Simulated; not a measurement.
# As seen along its three axes

As in the tetragonal space group I4/mmm, a = 3.832 Å and c = 5.520 Å. The picture shows the structure after relaxing cell and atoms with PBEsol.

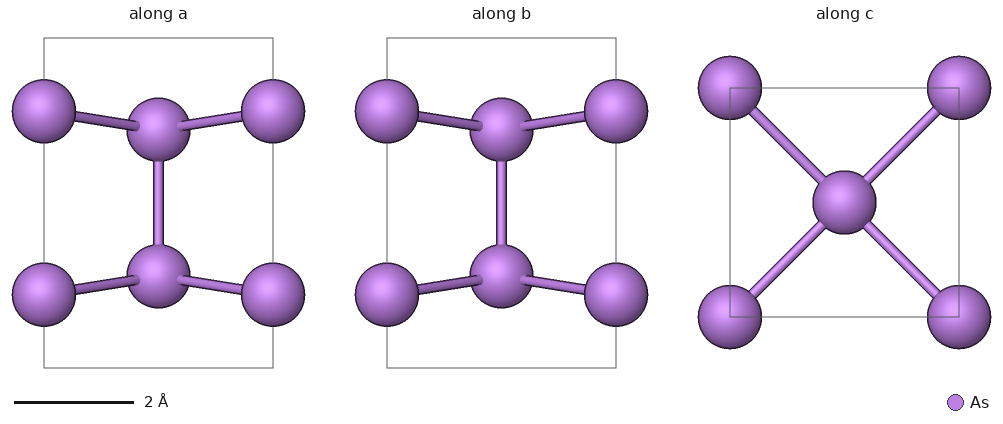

Down c the outline of the cell is a square, 3.83 Å on a side. The other two views show the cell's height c = 5.52 Å.

Atoms that lie behind one another merge in such a view: the 10 balls drawn show at 6 places down a, 6 places down b and 5 places down c.

As normally takes another structure (R3̄m).

The run (cell relaxation, PBEsol, As, 2 atoms, k-mesh 14×14×14, cutoff 420 eV) took 8.3 s on 4 threads of Arm Neoverse V1, shared host.
